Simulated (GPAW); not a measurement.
# FeS2 (Marcasite): dielectric function

Aim: the dielectric function of FeS2 (Marcasite), with and without local fields.

Calculated with GPAW 26.7.0; LDA and many-body steps on it, plane waves.

The database entry behind the starting cell differs from later determinations by our own check (an axis about 0.6 % short against later determinations), so it need not match the best structure at ambient conditions.

## (1) Starting point

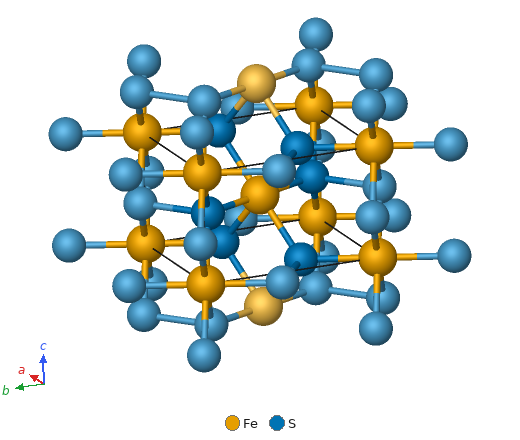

Start, viewed from a free direction; iron orange, sulfur blue. Some periodic images of atoms are drawn too.

Structure file:

```cif
data_structure
_symmetry_space_group_name_H-M 'Pnnm'
_symmetry_Int_Tables_number 58
_cell_length_a 4.4400
_cell_length_b 5.3900
_cell_length_c 3.3700
_cell_angle_alpha 90.000
_cell_angle_beta 90.000
_cell_angle_gamma 90.000
_cell_volume 80.65
loop_
_atom_site_label
_atom_site_type_symbol
_atom_site_symmetry_multiplicity
_atom_site_Wyckoff_symbol
_atom_site_fract_x
_atom_site_fract_y
_atom_site_fract_z
_atom_site_occupancy
Fe1 Fe 2 a 0.00000 0.00000 0.00000 1
S1 S 4 g 0.20300 0.37500 0.00000 1
```

The cell and positions come from the Crystallography Open Database and are kept as given unless a step says otherwise.

## (2) Empty states on the mesh, 6×6×8 mesh, 107 bands

This step: GPAW 26.7.0; DFT, LDA, plane waves, PAW.

The sums over transitions need many empty states on a uniform mesh; this step solves for them.

Input file run.py:

```python
import json
import numpy as np
from gpaw.mpi import world
from gpaw import GPAW

calc = GPAW('gs.gpw').fixed_density(kpts={'size': (6, 6, 8), 'gamma': True},
    nbands=124,
    convergence={'bands': 107},
    txt='nscf.txt')
calc.write('full.gpw', mode='all')
res = {}
kpts = calc.get_ibz_k_points()
res['kpts'] = kpts
res['eigenvalues'] = [calc.get_eigenvalues(kpt=k) for k in range(len(kpts))]
res['n_electrons'] = calc.get_number_of_electrons()

if world.rank == 0:
    with open('result.json', 'w') as f:
        json.dump(res, f, default=lambda x: x.tolist())
```

Launch:

```
$ mpirun -n 4 gpaw python run.py
```

Numbers of over 12 decimals in the logs are rounded to 6 here.

Log:

```text
Diagonalizing LCAO Hamiltonian
Converting LCAO to pw mode
convergence criteria:
- Maximum integral of absolute [eigenst]ate change: 4e-08 eV^2 / valence electron
maximum number of iterations: 100

SCF iterations
|iter     |     time |      energy | eigst |  dens |
|iter:   1|  |             | +4.04 |       |
|iter:   2|  |             | +2.94 |       |
|iter:   3|  |             | +1.80 |       |
[...]
|iter:  16|  |             | -6.86 |       |
|iter:  17|  |             | -7.18 |       |
|iter:  18|  |             | -7.56c|       |
SCF steps: 18
  __  _  _
 | _ |_)|_||  |
 |__||  | ||/\| - 26.7.0

Input parameters:
  mode=PW(ecut=600.0),
  convergence={'bands': 107},
  gpts=array([27, 32, 20]),
  kpts=MonkhorstPack(size=(6, 6, 8), gamma=True),
  maxiter=100,
  nbands=124,
  occupations=Occupations(name='fermi-dirac', width=0.001, fixmagmom=False),
  parallel={},
  xc=XC(name='LDA')
# Writing to full.gpw (mode='all')
  [... matrices ...]

timing:  # [seconds]
  Total: 0.181  # ━━━━━━━━━━━━━━━━━━━━━━━━━━━━━━━━━━━━━━━━━━━━━━━━━━━━━━━━━━━
```

Elapsed: 4.4 min, on 4 MPI ranks of Arm Neoverse V1, shared host; peak memory 1.4 GiB.

Numbers from this step:

| Property | Result |
| --- | --- |
| gap | 0.7488 eV |
| k of the valence top | 0.1667, 0, 0.25 |
| k of the conduction bottom | 0, 0.5, 0.5 |
| least direct gap | 1.061 eV |
| k points computed | 100 |
| lowest point of the top converged band, above the valence top | 45.69 eV |

On this mesh the gap is 0.749 eV.

## (3) RPA response

The response function is computed on a frequency grid, with local fields up to the given cutoff.

This step: linear response, RPA, on LDA, plane waves, PAW.

Input file run.py:

```python
import json
import numpy as np
from gpaw.mpi import world
from gpaw.response.df import DielectricFunction

df = DielectricFunction('full.gpw',
    ecut=50,
    nbands=107,
    eta=0.2,
    frequencies={'type': 'nonlinear', 'domega0': 0.05, 'omega2': 10.0},
    intraband=False,
    txt='df.txt')
res = {'optical': {}, 'eels': []}
for d in 'xyz':
    y0, y = df.get_dielectric_function(direction=d, xc='RPA', filename=None)
    res['optical'][d] = [y0.real, y0.imag, y.real, y.imag]
res['w'] = df.get_frequencies()
for q_c in [[0.1666666667, 0, 0], [0.5, 0, 0], [0.8333333333, 0, 0], [1.1666666667, 0, 0]]:
    res['eels'].append(df.get_eels_spectrum(q_c=q_c, xc='RPA', filename=None))

if world.rank == 0:
    with open('result.json', 'w') as f:
        json.dump(res, f, default=lambda x: x.tolist())
```

Launch:

```
$ mpirun -n 4 gpaw python run.py
```

Log:

```text
Using integrator: PointIntegrator
NonLinearFrequencyDescriptor(from 0.000 to 66.331 eV, 355 points)
Nonperiodic BCs:  [False False False]
Using integrator: PointIntegrator
NonLinearFrequencyDescriptor(from 0.000 to 66.331 eV, 355 points)
Nonperiodic BCs:  [False False False]

Calculating chi0 body with:
    Ground state adapter containing:
    Number of spins: 1
    Number of kpoints: 288
    Number of irreducible kpoints: 100
    Number of completely occupied states: 20
    Number of partially occupied states: 20
    Occupied states memory: 5.2734375 M / cpu

    Linear response parametrization:
    q_c: [0.0, 0.0, 0.0]
    Number of frequency points: 355
    Planewave cutoff: 50.0
    Number of bands: 107
    Number of planewaves: 65
    Broadening (eta): 0.2
    comm.size: 4
    kncomm.size: 4
    blockcomm.size: 1

    Memory estimate of potentially large arrays:
        chi0_wGG: 22.886276 M / cpu
Integrating chi0 body.

Symmetries of q_c:
    Direct symmetries (Uq -> q): 4
    Indirect symmetries (TUq -> q): 0
In total 4 allowed symmetries.

  [... matrices ...]
100 groups of equivalent kpoints. 65.277778% reduction.

Integral kind: spectral function

Calculating chi0 optical extensions with:
    Ground state adapter containing:
    Number of spins: 1
    Number of kpoints: 288
    Number of irreducible kpoints: 100
    Number of completely occupied states: 20
    Number of partially occupied states: 20
    Occupied states memory: 5.2734375 M / cpu

    Linear response parametrization:
    Number of frequency points: 355
    Planewave cutoff: 50.0
    Number of bands: 107
    Number of planewaves: 65
    Broadening (eta): 0.2
Integrating chi0 head and wings.

Symmetries of q_c:
    Direct symmetries (Uq -> q): 4
    Indirect symmetries (TUq -> q): 0
In total 4 allowed symmetries.

  [... matrices ...]
100 groups of equivalent kpoints. 65.277778% reduction.

Integral kind: spectral function wings

Calculating chi0 body with:
    Ground state adapter containing:
    Number of spins: 1
    Number of kpoints: 288
    Number of irreducible kpoints: 100
    Number of completely occupied states: 20
    Number of partially occupied states: 20
    Occupied states memory: 5.2734375 M / cpu

    Linear response parametrization:
    q_c: [0.1666666667, 0.0, 0.0]
    Number of frequency points: 355
    Planewave cutoff: 50.0
    Number of bands: 107
    Number of planewaves: 63
    Broadening (eta): 0.2
    comm.size: 4
    kncomm.size: 4
    blockcomm.size: 1

    Memory estimate of potentially large arrays:
        chi0_wGG: 21.499557 M / cpu
Integrating chi0 body.

Symmetries of q_c:
    Direct symmetries (Uq -> q): 2
    Indirect symmetries (TUq -> q): 0
In total 2 allowed symmetries.

  [... matrices ...]
180 groups of equivalent kpoints. 37.5% reduction.

Integral kind: spectral function

[... 3 further calls ...]
```

The job ended after 94 s (4 MPI ranks; peak memory 1.4 GiB).

This step gave:

- ε at zero frequency: 20.39
- the same without local fields: 21.26

The static value is 20.39.

The ε₂ has structure finer than the step of the table below, so its rows give means over 2.5 eV, whole bins alone (the curve runs from 0 to 39.8 eV). Peaks (eV: height): xx, no local fields 2.60: 22.0, 10.40: 20.5; xx, local fields 2.60: 22.1, 11.60: 10.1; yy, no local fields 2.60: 23.1, 10.40: 24.3; yy, local fields 2.80: 23.6, 11.60: 10.8; zz, no local fields 2.40: 16.8, 9.80: 27.7.

RPA, broadening 0.2 eV. Table of ε₂ by photon energy; means over each step:

```csv
photon energy (eV),"xx, no local fields","xx, local fields","yy, no local fields","yy, local fields","zz, no local fields","zz, local fields"
2.5,16.4,16.5,16.5,16.8,13.7,13.8
5.0,10.4,9.81,9.46,9.45,7.92,7.74
7.5,6.36,5.43,4.99,4.56,5.15,4.71
10.0,13.9,5.45,14.5,6.63,15.4,7.20
12.5,5.37,7.19,5.39,6.90,5.92,6.69
15.0,2.52,5.62,2.88,4.66,3.24,5.16
17.5,0.956,1.74,1.07,2.02,1.25,2.28
20.0,0.500,0.750,0.474,0.906,0.497,1.08
22.5,0.363,0.559,0.362,0.682,0.344,0.809
25.0,0.233,0.375,0.217,0.398,0.212,0.444
27.5,0.139,0.184,0.123,0.195,0.130,0.197
30.0,0.103,0.115,0.0924,0.116,0.103,0.145
32.5,0.0917,0.0884,0.0904,0.0876,0.0903,0.114
35.0,0.0775,0.0732,0.0799,0.0703,0.0780,0.0818
37.5,0.0659,0.0572,0.0671,0.0544,0.0673,0.0607
```

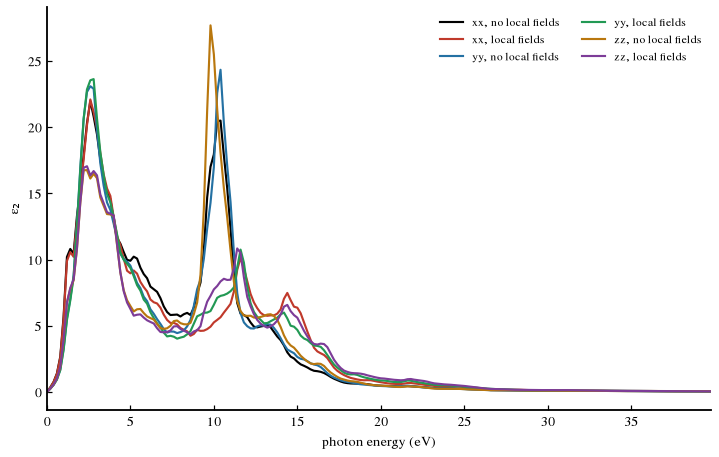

ε₂ against photon energy.

The loss function has structure finer than the step of the table below, so its rows give means over 2.5 eV, whole bins alone (the curve runs from 0 to 39.8 eV). Peaks (eV: height): xx 29.60: 8.45; yy 29.80: 8.28; zz 30.20: 6.77.

Optical limit, local fields. Table of loss function by energy loss; means over each step:

```csv
energy loss (eV),xx,yy,zz
2.5,0.0350,0.0336,0.0392
5.0,0.105,0.112,0.131
7.5,0.175,0.176,0.143
10.0,0.140,0.120,0.101
12.5,0.140,0.145,0.154
15.0,0.130,0.166,0.160
17.5,0.142,0.183,0.185
20.0,0.285,0.338,0.340
22.5,0.549,0.555,0.514
25.0,0.920,0.862,0.714
27.5,2.59,2.29,1.92
30.0,6.69,6.74,5.99
32.5,2.01,2.16,3.18
35.0,0.682,0.665,0.935
37.5,0.323,0.310,0.395
```

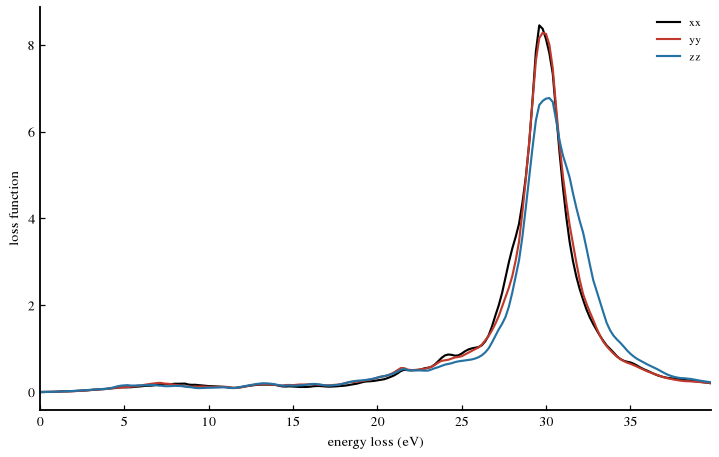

Loss function against energy loss.

RPA, local fields; q along the first reciprocal vector. Table of -Im 1/eps(q) by energy loss; read off at these points:

```csv
energy loss (eV),q = 0.236 1/A,q = 0.708 1/A,q = 1.179 1/A,q = 1.651 1/A
0.00,0,0,0,0
2.50,0.0301,0.0264,0.0167,0.0126
5.00,0.0940,0.0752,0.0508,0.0394
7.50,0.171,0.145,0.122,0.117
10.00,0.207,0.199,0.200,0.129
12.50,0.263,0.262,0.212,0.181
15.00,0.343,0.331,0.307,0.312
17.50,0.618,0.530,0.514,0.414
20.00,1.32,0.968,0.679,0.478
22.50,2.10,1.59,0.959,0.605
25.00,2.81,2.28,1.44,0.969
26.00,3.02,2.53,1.66,1.02
26.80,2.52,2.57,1.72,1.02
27.50,2.01,2.45,1.68,1.03
29.00,1.31,1.76,1.80,1.17
29.20,1.21,1.64,1.83,1.16
30.00,0.958,1.24,1.71,1.11
32.50,0.539,0.667,1.04,1.03
35.00,0.376,0.448,0.682,0.795
37.50,0.284,0.347,0.506,0.706
```

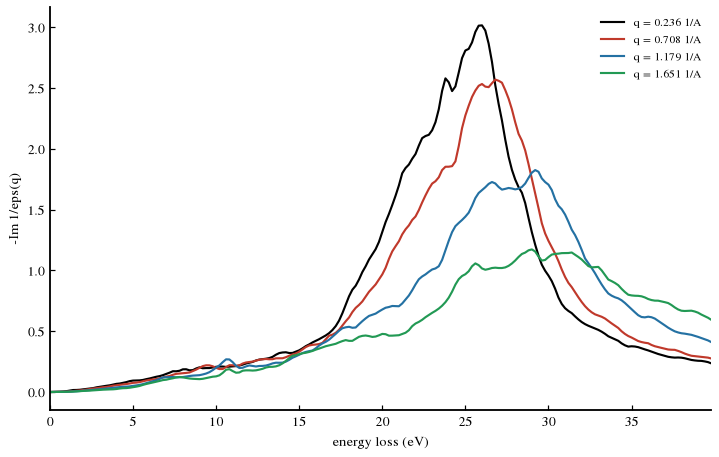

-Im 1/eps(q), plotted against energy loss.

## (4) ALDA response

This step: linear response, ALDA, on LDA, plane waves, PAW.

run.py: that of step 3 with these lines changed.

```diff
@@ -14,7 +14,7 @@
 for d in 'xyz':
-    y0, y = df.get_dielectric_function(direction=d, xc='RPA', filename=None)
+    y0, y = df.get_dielectric_function(direction=d, xc='ALDA', filename=None)
     res['optical'][d] = [y0.real, y0.imag, y.real, y.imag]
 res['w'] = df.get_frequencies()
-for q_c in [[0.1666666667, 0, 0], [0.5, 0, 0], [0.8333333333, 0, 0], [1.1666666667, 0, 0]]:
-    res['eels'].append(df.get_eels_spectrum(q_c=q_c, xc='RPA', filename=None))
+for q_c in [[0.8333333333, 0, 0]]:
+    res['eels'].append(df.get_eels_spectrum(q_c=q_c, xc='ALDA', filename=None))
```

Launch:

```
$ mpirun -n 4 gpaw python run.py
```

Log:

```text
Using integrator: PointIntegrator
NonLinearFrequencyDescriptor(from 0.000 to 66.331 eV, 355 points)
Nonperiodic BCs:  [False False False]
Using integrator: PointIntegrator
NonLinearFrequencyDescriptor(from 0.000 to 66.331 eV, 355 points)
Nonperiodic BCs:  [False False False]

Calculating chi0 body with:
    Ground state adapter containing:
    Number of spins: 1
    Number of kpoints: 288
    Number of irreducible kpoints: 100
    Number of completely occupied states: 20
    Number of partially occupied states: 20
    Occupied states memory: 5.2734375 M / cpu

    Linear response parametrization:
    q_c: [0.0, 0.0, 0.0]
    Number of frequency points: 355
    Planewave cutoff: 50.0
    Number of bands: 107
    Number of planewaves: 65
    Broadening (eta): 0.2
    comm.size: 4
    kncomm.size: 4
    blockcomm.size: 1

    Memory estimate of potentially large arrays:
        chi0_wGG: 22.886276 M / cpu
Integrating chi0 body.

Symmetries of q_c:
    Direct symmetries (Uq -> q): 4
    Indirect symmetries (TUq -> q): 0
In total 4 allowed symmetries.

  [... matrices ...]
100 groups of equivalent kpoints. 65.277778% reduction.

Integral kind: spectral function

Calculating chi0 optical extensions with:
    Ground state adapter containing:
    Number of spins: 1
    Number of kpoints: 288
    Number of irreducible kpoints: 100
    Number of completely occupied states: 20
    Number of partially occupied states: 20
    Occupied states memory: 5.2734375 M / cpu

    Linear response parametrization:
    Number of frequency points: 355
    Planewave cutoff: 50.0
    Number of bands: 107
    Number of planewaves: 65
    Broadening (eta): 0.2
Integrating chi0 head and wings.

Symmetries of q_c:
    Direct symmetries (Uq -> q): 4
    Indirect symmetries (TUq -> q): 0
[...]
RSHE of atom 2
      (l,m)   max weight  avg weight  included
[...]
[... further lines of this kind ...]
      In total: 0.999999 of the surface norm square is covered on average
      In total: 0.999999 of the surface norm square could be covered on average

[...]
(4,-2)  0.00000384  0.00000032  yes
      (4,-1)  0.00000000  0.00000000  yes
[...]
[... further lines of this kind ...]
[...]
Calculating ALDA kernel
Calculating f(G)
    Calculating PAW corrections

[...]
Calculating ALDA kernel
Calculating f(G)
    Calculating PAW corrections

[...]
[... matrices ...]

Calculating chi0 body with:
    Ground state adapter containing:
    Number of spins: 1
    Number of kpoints: 288
    Number of irreducible kpoints: 100
    Number of completely occupied states: 20
    Number of partially occupied states: 20
    Occupied states memory: 5.2734375 M / cpu

    Linear response parametrization:
    q_c: [0.8333333333, 0.0, 0.0]
    Number of frequency points: 355
    Planewave cutoff: 50.0
    Number of bands: 107
    Number of planewaves: 63
    Broadening (eta): 0.2
    comm.size: 4
    kncomm.size: 4
    blockcomm.size: 1

    Memory estimate of potentially large arrays:
        chi0_wGG: 21.499557 M / cpu
Integrating chi0 body.

Symmetries of q_c:
    Direct symmetries (Uq -> q): 2
    Indirect symmetries (TUq -> q): 0
In total 2 allowed symmetries.

  [... matrices ...]
180 groups of equivalent kpoints. 37.5% reduction.

Integral kind: spectral function

Calculating ALDA kernel
Calculating f(G)
    Calculating PAW corrections

[...]
RSHE of atom 4
      (l,m)   max weight  avg weight  included
      In total: 0.999999 of the surface norm square is covered on average
      In total: 0.999999 of the surface norm square could be covered on average

    RSHE of atom 5
      (l,m)   max weight  avg weight  included
      In total: 0.999999 of the surface norm square is covered on average
      In total: 0.999999 of the surface norm square could be covered on average
```

Run time: 52 s. Hardware: 4 MPI ranks; peak memory 1.6 GiB.

Numbers from this step:

```
ε at zero frequency           : 20.80
the same without local fields : 21.26
```

The static value is 20.80.

## (5) RPA response, local-field cutoff (6×6×8 mesh, 107 bands, screening to 15 eV, broadening 0.2 eV)

This step: linear response, RPA, on LDA, plane waves, PAW.

run.py: that of step 4 with these lines changed.

```diff
@@ -6,3 +6,3 @@
 df = DielectricFunction('full.gpw',
-    ecut=50,
+    ecut=15,
     nbands=107,
@@ -14,3 +14,3 @@
 for d in 'xyz':
-    y0, y = df.get_dielectric_function(direction=d, xc='ALDA', filename=None)
+    y0, y = df.get_dielectric_function(direction=d, xc='RPA', filename=None)
     res['optical'][d] = [y0.real, y0.imag, y.real, y.imag]
@@ -18,3 +18,3 @@
 for q_c in [[0.8333333333, 0, 0]]:
-    res['eels'].append(df.get_eels_spectrum(q_c=q_c, xc='ALDA', filename=None))
+    res['eels'].append(df.get_eels_spectrum(q_c=q_c, xc='RPA', filename=None))
```

Launch:

```
$ mpirun -n 4 gpaw python run.py
```

Log:

```text
Using integrator: PointIntegrator
NonLinearFrequencyDescriptor(from 0.000 to 66.331 eV, 355 points)
Nonperiodic BCs:  [False False False]
Using integrator: PointIntegrator
NonLinearFrequencyDescriptor(from 0.000 to 66.331 eV, 355 points)
Nonperiodic BCs:  [False False False]

Calculating chi0 body with:
    Ground state adapter containing:
    Number of spins: 1
    Number of kpoints: 288
    Number of irreducible kpoints: 100
    Number of completely occupied states: 20
    Number of partially occupied states: 20
    Occupied states memory: 5.2734375 M / cpu

    Linear response parametrization:
    q_c: [0.0, 0.0, 0.0]
    Number of frequency points: 355
    Planewave cutoff: 15.0
    Number of bands: 107
    Number of planewaves: 11
    Broadening (eta): 0.2
    comm.size: 4
    kncomm.size: 4
    blockcomm.size: 1

    Memory estimate of potentially large arrays:
        chi0_wGG: 0.655441 M / cpu
Integrating chi0 body.

Symmetries of q_c:
    Direct symmetries (Uq -> q): 4
    Indirect symmetries (TUq -> q): 0
In total 4 allowed symmetries.

  [... matrices ...]
100 groups of equivalent kpoints. 65.277778% reduction.

Integral kind: spectral function

Calculating chi0 optical extensions with:
    Ground state adapter containing:
    Number of spins: 1
    Number of kpoints: 288
    Number of irreducible kpoints: 100
    Number of completely occupied states: 20
    Number of partially occupied states: 20
    Occupied states memory: 5.2734375 M / cpu

    Linear response parametrization:
    Number of frequency points: 355
    Planewave cutoff: 15.0
    Number of bands: 107
    Number of planewaves: 11
    Broadening (eta): 0.2
Integrating chi0 head and wings.

Symmetries of q_c:
    Direct symmetries (Uq -> q): 4
    Indirect symmetries (TUq -> q): 0
In total 4 allowed symmetries.

  [... matrices ...]
100 groups of equivalent kpoints. 65.277778% reduction.

Integral kind: spectral function wings

Calculating chi0 body with:
    Ground state adapter containing:
    Number of spins: 1
    Number of kpoints: 288
    Number of irreducible kpoints: 100
    Number of completely occupied states: 20
    Number of partially occupied states: 20
    Occupied states memory: 5.2734375 M / cpu

    Linear response parametrization:
    q_c: [0.8333333333, 0.0, 0.0]
    Number of frequency points: 355
    Planewave cutoff: 15.0
    Number of bands: 107
    Number of planewaves: 9
    Broadening (eta): 0.2
    comm.size: 4
    kncomm.size: 4
    blockcomm.size: 1

    Memory estimate of potentially large arrays:
        chi0_wGG: 0.438766 M / cpu
Integrating chi0 body.

Symmetries of q_c:
    Direct symmetries (Uq -> q): 2
    Indirect symmetries (TUq -> q): 0
In total 2 allowed symmetries.

  [... matrices ...]
180 groups of equivalent kpoints. 37.5% reduction.

Integral kind: spectral function
```

Elapsed: 44 s, on 4 MPI ranks; peak memory 1.3 GiB; 2.9 min of CPU time.

Numbers from this step:

```yaml
eps_at_zero_frequency: 21.20
the_same_without_local_fields: 21.26
```

The static value is 21.20.

The ε₂ has structure finer than the step of the table below, so its rows give means over 5 eV, whole bins alone (the curve runs from 0 to 39.8 eV). Peaks (eV: height): xx, no local fields 2.6: 22.0, 10.4: 20.5; xx, local fields 2.6: 22.2, 11.0: 15.8; yy, no local fields 2.6: 23.1, 10.4: 24.3; yy, local fields 2.6: 23.1, 10.4: 18.5; zz, no local fields 2.4: 16.8, 9.8: 27.7.

RPA, broadening 0.2 eV. Table of ε₂ by photon energy; means over each step:

```csv
photon energy (eV),"xx, no local fields","xx, local fields","yy, no local fields","yy, local fields","zz, no local fields","zz, local fields"
5,11.5,11.6,10.7,10.8,9.00,9.00
10,9.89,8.96,9.90,9.26,10.6,10.6
15,2.78,3.33,3.03,3.40,3.46,3.46
20,0.525,0.610,0.529,0.600,0.565,0.565
25,0.230,0.216,0.217,0.206,0.211,0.211
30,0.108,0.0903,0.0965,0.0836,0.106,0.106
35,0.0782,0.0613,0.0792,0.0656,0.0776,0.0776
```

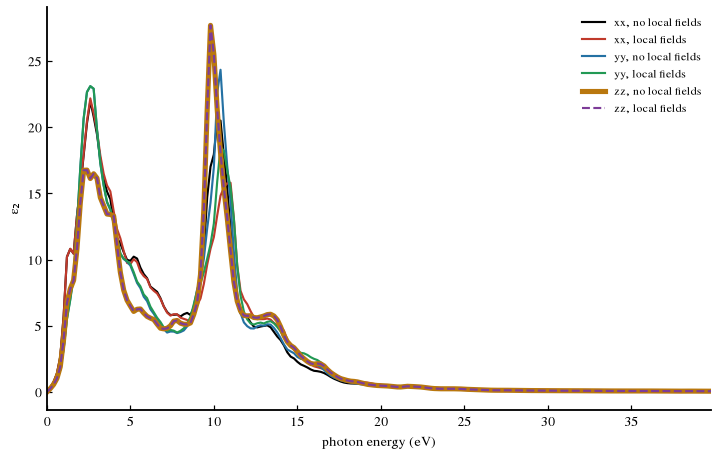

ε₂ against photon energy.

## (6) RPA response, fewer bands (6×6×8 mesh, 22 bands, screening to 50 eV, broadening 0.2 eV)

run.py: that of step 5 with these lines changed.

```diff
@@ -6,4 +6,4 @@
 df = DielectricFunction('full.gpw',
-    ecut=15,
-    nbands=107,
+    ecut=50,
+    nbands=22,
     eta=0.2,
@@ -17,3 +17,3 @@
 res['w'] = df.get_frequencies()
-for q_c in [[0.8333333333, 0, 0]]:
+for q_c in []:
     res['eels'].append(df.get_eels_spectrum(q_c=q_c, xc='RPA', filename=None))
```

Launch:

```
$ mpirun -n 4 gpaw python run.py
```

Log:

```text
Using integrator: PointIntegrator
NonLinearFrequencyDescriptor(from 0.000 to 18.739 eV, 212 points)
Nonperiodic BCs:  [False False False]
Using integrator: PointIntegrator
NonLinearFrequencyDescriptor(from 0.000 to 18.739 eV, 212 points)
Nonperiodic BCs:  [False False False]

Calculating chi0 body with:
    Ground state adapter containing:
    Number of spins: 1
    Number of kpoints: 288
    Number of irreducible kpoints: 100
    Number of completely occupied states: 20
    Number of partially occupied states: 20
    Occupied states memory: 5.2734375 M / cpu

[...]
Number of spins: 1
    Number of kpoints: 288
    Number of irreducible kpoints: 100
    Number of completely occupied states: 20
    Number of partially occupied states: 20
    Occupied states memory: 5.2734375 M / cpu

    Linear response parametrization:
    Number of frequency points: 212
    Planewave cutoff: 50.0
    Number of bands: 22
    Number of planewaves: 65
    Broadening (eta): 0.2
Integrating chi0 head and wings.

Symmetries of q_c:
    Direct symmetries (Uq -> q): 4
    Indirect symmetries (TUq -> q): 0
In total 4 allowed symmetries.

  [... matrices ...]
100 groups of equivalent kpoints. 65.277778% reduction.

Integral kind: spectral function wings
```

Run time: 6.3 s. Hardware: 4 MPI ranks; peak memory 1.2 GiB.

This step gave:

- ε at zero frequency: 10.11
- the same without local fields: 10.22

[end of part 1 of 2]

[Paths, hosts, dates, memory and timing lines, banners, echoed tables and standing remarks are left out of the program output.]

[Logs are printed without paths, hosts, clocks, repeated set-up lines and the standing remarks that a program may print on its own settings, such as how far it seeks lower states.]

[Runs of the session that timed out or met a known fault of the program may be left out.]

[Hosts, paths, dates, database ids (printed as entryN), source tags and the programs' standing remarks are cut or masked in the printed files.]
